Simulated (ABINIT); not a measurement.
## NaY$_{3}$: positron calculation (part 1 of 2)

- system: NaY$_{3}$ (I4/mmm, 4 atoms in the cell)
- method: Kohn-Sham DFT of a periodic cell, LDA-Teter, JTH PAW LDA v2.0, no spin polarisation (ABINIT 10.8.3)

The structure derives from a Materials Project entry.

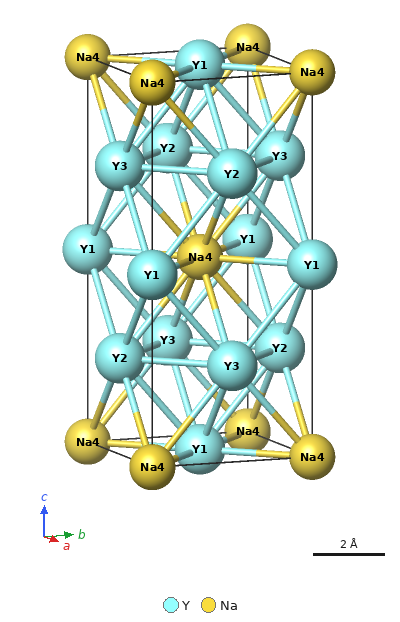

*The input geometry (ball-and-stick view of the cell 2 times as large as that of the calculation, set on its symmetry axes, seen slightly off an axis; atoms are numbered from 1 in the order of the input). An atom can appear more than once, as a periodic image.*

Near neighbours in the periodic cell (some may lie outside the picture): Y has 4 Na at 3.44 to 3.67 Å and 8 Y at 3.44 to 3.67 Å; Na has 12 Y at 3.44 to 3.67 Å.

### The input
```
ndtset 2

pp_dirpath "./"
pseudos "Y.LDA_PW-JTH.xml, Na.LDA_PW-JTH.xml"

acell 12.2681730345 12.2681730345 12.2681730345
rprim
    -0.3751703478     0.3751703478     0.8476405018
     0.3751703478    -0.3751703478     0.8476405018
     0.3751703478     0.3751703478    -0.8476405018
ntypat 2
znucl 39 11
natom 4
typat 1 1 1 2
xred
            1/2            1/2            0.0
            1/4            3/4            1/2
            3/4            1/4            1/2
            0.0            0.0            0.0

ecut 30.0
pawecutdg 52.0

ixc 1

nstep 80

iomode 3
prteig 0
prtebands 0
prtwf 0

kptopt1 1
ngkpt1 6 6 6
nshiftk1 1
shiftk1 0.0 0.0 0.0
nband1 26
occopt1 4
tsmear1 0.1 eV
tolvrs1 1.0e-10
prtden1 1

positron2 1
ixcpositron2 31
getden2 1
kptopt2 0
nkpt2 1
kpt2 0.0 0.0 0.0
nband2 1
occopt2 2
occ2 1.0
posocc2 1.0
toldfe2 1.0e-7
nline2 10
nnsclo2 2
optforces2 0
optstress2 0
prtden2 0
```

Hardware: 1 thread of Arm Neoverse V1, 112 GiB of memory available, shared host.

Launch command:
```bash
abinit run.abi > log 2>&1
```

### Log
```
.Version 10.8.3 of ABINIT
 DATASET    1 : space group I4/m m m (#139); Bravais tI (body-center tetrag.)
================================================================================
 Values of the parameters that define the memory need for DATASET  1.
     intxc =       0    ionmov =       0      iscf =      17    lmnmax =      18
     lnmax =       6     mgfft =      64  mpssoang =       3    mqgrid =    3001
     natom =       4  nloc_mem =       2    nspden =       1   nspinor =       1
    nsppol =       1      nsym =      16    n1xccc =       1    ntypat =       2
    occopt =       4   xclevel =       1
       mpw =        6944          nfft =      262144          nkpt =          30
 PAW method is used; the additional fine FFT grid is defined by:
   mgfftf=        80    nfftf =    512000
================================================================================
================================================================================

 DATASET    2 : space group I4/m m m (#139); Bravais tI (body-center tetrag.)
================================================================================
 Values of the parameters that define the memory need for DATASET  2.
     intxc =       0    ionmov =       0      iscf =      17    lmnmax =      18
     lnmax =       6     mgfft =      64  mpssoang =       3    mqgrid =    3001
     natom =       4  nloc_mem =       2    nspden =       1   nspinor =       1
    nsppol =       1      nsym =      16    n1xccc =       1    ntypat =       2
    occopt =       2   xclevel =       1
       mpw =        3443          nfft =      262144          nkpt =           1
 PAW method is used; the additional fine FFT grid is defined by:
   mgfftf=        80    nfftf =    512000
================================================================================
================================================================================

--------------------------------------------------------------------------------
------------- Echo of variables that govern the present computation ------------
--------------------------------------------------------------------------------
 -outvars: echo values of preprocessed input variables --------
            acell      1.2268173035E+01  1.2268173035E+01  1.2268173035E+01 Bohr
              amu      8.89058500E+01  2.29897680E+01
             ecut      3.00000000E+01 Hartree
           getden1          0
           getden2          1
      ixcpositron1          1
      ixcpositron2         31
           jdtset        1    2
           kptopt1          1
           kptopt2          0
         kptrlatt        6    0    0      0    6    0      0    0    6
          kptrlen1     5.52318569E+01
          kptrlen2     3.00000000E+01
            natom           4
            nband1         26
            nband2          1
           ndtset           2
            ngfft          64      64      64
          ngfftdg          80      80      80
             nkpt1         30
             nkpt2          1
            nline1          4
            nline2         10
           nnsclo1          0
           nnsclo2          2
            nstep          80
             nsym          16
           ntypat           2
           occopt1          4
           occopt2          2
        optforces1          2
        optforces2          0
        optstress1          1
        optstress2          0
        pawecutdg      5.20000000E+01 Hartree
         positron1          0
         positron2          1
           prtden1          1
           prtden2          0
        prtebands           0
           prteig           0
            prtwf           0
            rprim     -3.7517034780E-01  3.7517034780E-01  8.4764050180E-01
                       3.7517034780E-01 -3.7517034780E-01  8.4764050180E-01
                       3.7517034780E-01  3.7517034780E-01 -8.4764050180E-01
           shiftk1     0.00000000E+00  0.00000000E+00  0.00000000E+00
           shiftk2     5.00000000E-01  5.00000000E-01  5.00000000E-01
          spgroup         139
           toldfe1     0.00000000E+00 Hartree
           toldfe2     1.00000000E-07 Hartree
           tolvrs1     1.00000000E-10
           tolvrs2     0.00000000E+00
           tsmear1     3.67493222E-03 Hartree
           tsmear2     1.00000000E-02 Hartree
            typat      1  1  1  2
           useylm           1
           xangst     -1.0429819973E-16  9.5297438697E-17  5.5029139961E+00
                       2.4356199986E+00  9.9797819214E-17  2.7514569981E+00
                      -2.3500188930E-16  2.4356199986E+00  2.7514569981E+00
                       0.0000000000E+00  0.0000000000E+00  0.0000000000E+00
            xcart     -1.9709503292E-16  1.8008605964E-16  1.0399000347E+01
                       4.6026547442E+00  1.8859054628E-16  5.1995001736E+00
                      -4.4408920985E-16  4.6026547442E+00  5.1995001736E+00
                       0.0000000000E+00  0.0000000000E+00  0.0000000000E+00
             xred      5.0000000000E-01  5.0000000000E-01 -1.8477350817E-18
                       2.5000000000E-01  7.5000000000E-01  5.0000000000E-01
                       7.5000000000E-01  2.5000000000E-01  5.0000000000E-01
                       0.0000000000E+00  0.0000000000E+00  0.0000000000E+00
            znucl       39.00000   11.00000

================================================================================

 chkinp: Checking input parameters for consistency, jdtset=   1.

 chkinp: Checking input parameters for consistency, jdtset=   2.

================================================================================
== DATASET  1 ==================================================================

--- !DatasetInfo
iteration_state: {dtset: 1, }
dimensions: {natom: 4, nkpt: 30, mband: 26, nsppol: 1, nspinor: 1, nspden: 1, mpw: 6944, }
cutoff_energies: {ecut:  30.0, pawecutdg:  52.0, }
electrons: {nelect:   4.20000000E+01, charge:   0.00000000E+00, occopt:   4.00000000E+00, tsmear:   3.67493222E-03, }
meta: {optdriver: 0, ionmov: 0, optcell: 0, iscf: 17, paral_kgb: 0, }
...

 Exchange-correlation functional for the present dataset will be:
  LDA: new Teter (4/93) with spin-polarized option - ixc=1
  S. Goedecker, M. Teter, J. Huetter, PRB 54, 1703 (1996)

 Real(R)+Recip(G) space primitive vectors, cartesian coordinates (Bohr,Bohr^-1):
 R(1)= -4.6026547  4.6026547 10.3990003  G(1)=  0.0000000  0.1086330  0.0480815
 R(2)=  4.6026547 -4.6026547 10.3990003  G(2)=  0.1086330  0.0000000  0.0480815
 R(3)=  4.6026547  4.6026547-10.3990003  G(3)=  0.1086330  0.1086330  0.0000000
 Unit cell volume ucvol=  8.8118761E+02 bohr^3
 Angles (23,13,12)=  1.35930316E+02  1.35930316E+02  6.40880854E+01 degrees

 Coarse grid specifications (used for wave-functions):

 getcut: wavevector=  0.0000  0.0000  0.0000  ngfft=  64  64  64
         ecut(hartree)=     30.000   => boxcut(ratio)=   2.11580

 Fine grid specifications (used for densities):

 getcut: wavevector=  0.0000  0.0000  0.0000  ngfft=  80  80  80
         ecut(hartree)=     52.000   => boxcut(ratio)=   2.00904

--- Pseudopotential description ------------------------------------------------
- pspini: atom type   1  psp file is ./Y.LDA_PW-JTH.xml
 Pseudopotential format is: paw10
 basis_size (lnmax)=  6 (lmn_size= 18), orbitals=   0   0   1   1   2   2
 Spheres core radius: rc_sph= 2.22006614
 Shapefunction is BESSEL type: shapef(r,l)=aa(1,l)*jl(q(1,l)*r)+aa(2,l)*jl(q(2,l)*r)
 Radius for shape functions =  1.86063522
 Compensation charge density is not taken into account in XC energy/potential

- pspini: atom type   2  psp file is ./Na.LDA_PW-JTH.xml
 Pseudopotential format is: paw10
 basis_size (lnmax)=  4 (lmn_size=  8), orbitals=   0   0   1   1
 Spheres core radius: rc_sph= 1.60198715
 Shapefunction is SIN type: shapef(r)=[sin(pi*r/rshp)/(pi*r/rshp)]**2
 Radius for shape functions =  1.40530451
 Compensation charge density is not taken into account in XC energy/potential

   2.61935282E+03                                ecore*ucvol(ha*bohr**3)
--------------------------------------------------------------------------------

================================================================================

--- !BeginCycle
iteration_state: {dtset: 1, }
solver: {iscf: 17, nstep: 80, nline: 4, wfoptalg: 10, }
tolerances: {tolvrs: 1.00E-10, }
...

     iter   Etot(hartree)      deltaE(h)  residm     nres2
 ETOT  1  -163.75817547713    -1.638E+02 4.243E+00 1.886E+01
 ETOT  2  -164.55742983111    -7.993E-01 2.655E-01 7.587E+00
 ETOT  3  -164.56555850151    -8.129E-03 8.332E-02 2.600E+00
 ETOT  4  -164.56672159433    -1.163E-03 1.744E-02 4.663E-01
 ETOT  5  -164.56669582494     2.577E-05 9.496E-03 4.665E-02
 ETOT  6  -164.56674839899    -5.257E-05 8.702E-03 9.731E-03
 ETOT  7  -164.56675405843    -5.659E-06 5.869E-03 3.090E-04
 ETOT  8  -164.56675578132    -1.723E-06 2.320E-03 2.677E-05
 ETOT  9  -164.56675590233    -1.210E-07 1.768E-03 1.564E-06
 ETOT 10  -164.56675591789    -1.556E-08 1.645E-03 2.989E-07
 ETOT 11  -164.56675591900    -1.109E-09 3.869E-04 1.527E-08
 ETOT 12  -164.56675591918    -1.795E-10 8.814E-04 4.694E-09
 ETOT 13  -164.56675591920    -1.836E-11 1.751E-03 4.730E-10
 ETOT 14  -164.56675591920    -6.111E-12 6.364E-04 7.501E-11

 At SCF step   14       nres2   =  7.50E-11 < tolvrs=  1.00E-10 =>converged.

 Cartesian components of stress tensor (hartree/bohr^3)
  sigma(1 1)=  9.91395222E-05  sigma(3 2)=  0.00000000E+00
  sigma(2 2)=  9.91395222E-05  sigma(3 1)=  0.00000000E+00
  sigma(3 3)=  1.19446381E-04  sigma(2 1)=  0.00000000E+00

--- !ResultsGS
iteration_state: {dtset: 1, }
comment   : Summary of ground state results
lattice_vectors:
- [ -4.6026547,   4.6026547,  10.3990003, ]
- [  4.6026547,  -4.6026547,  10.3990003, ]
- [  4.6026547,   4.6026547, -10.3990003, ]
lattice_lengths: [  12.26817,   12.26817,   12.26817, ]
lattice_angles: [135.930, 135.930,  64.088, ] # degrees, (23, 13, 12)
lattice_volume:   8.8118761E+02
convergence: {deltae: -6.111E-12, res2:  7.501E-11, residm:  6.364E-04, diffor: null, }
etotal    :  -1.64566756E+02
entropy   :   0.00000000E+00
fermie    :   2.02488809E-01
cartesian_stress_tensor: # hartree/bohr^3
- [  9.91395222E-05,   0.00000000E+00,   0.00000000E+00, ]
- [  0.00000000E+00,   9.91395222E-05,   0.00000000E+00, ]
- [  0.00000000E+00,   0.00000000E+00,   1.19446381E-04, ]
pressure_GPa:  -3.1159E+00
xred      :
- [  5.0000E-01,   5.0000E-01,  -1.8477E-18,  Y]
- [  2.5000E-01,   7.5000E-01,   5.0000E-01,  Y]
- [  7.5000E-01,   2.5000E-01,   5.0000E-01,  Y]
- [  0.0000E+00,   0.0000E+00,   0.0000E+00, Na]
cartesian_forces: # hartree/bohr
- [  6.42722203E-32,   3.21361101E-31,   9.48241272E-32, ]
- [  2.35664808E-31,   3.21361101E-31,  -1.32753778E-31, ]
- [ -3.64209248E-31,  -9.64083304E-31,  -5.68944763E-32, ]
- [  6.42722203E-32,   3.21361101E-31,   9.48241272E-32, ]
force_length_stats: {min:   3.41167834E-31, max:   1.03215405E-30, mean:   5.33632673E-31, }
...

 Integrated electronic density in atomic spheres:
 ------------------------------------------------
 Atom  Sphere_radius  Integrated_density
    1        2.22007          8.02705924
    2        2.22007          8.05608167
    3        2.22007          8.05608167
    4        1.60199          7.62388610

================================================================================

 ----iterations are completed or convergence reached----

 Mean square residual over all n,k,spin=   22.167E-07; max=  63.635E-05
 reduced coordinates (array xred) for    4 atoms
       0.500000000000      0.500000000000     -0.000000000000
       0.250000000000      0.750000000000      0.500000000000
       0.750000000000      0.250000000000      0.500000000000
       0.000000000000      0.000000000000      0.000000000000
 rms dE/dt=  2.8625E-30; max dE/dt=  6.3109E-30; dE/dt below (all hartree)
    1       0.000000000000      0.000000000000      0.000000000000
    2       0.000000000000      0.000000000000     -0.000000000000
    3       0.000000000000     -0.000000000000      0.000000000000
    4       0.000000000000      0.000000000000      0.000000000000
```
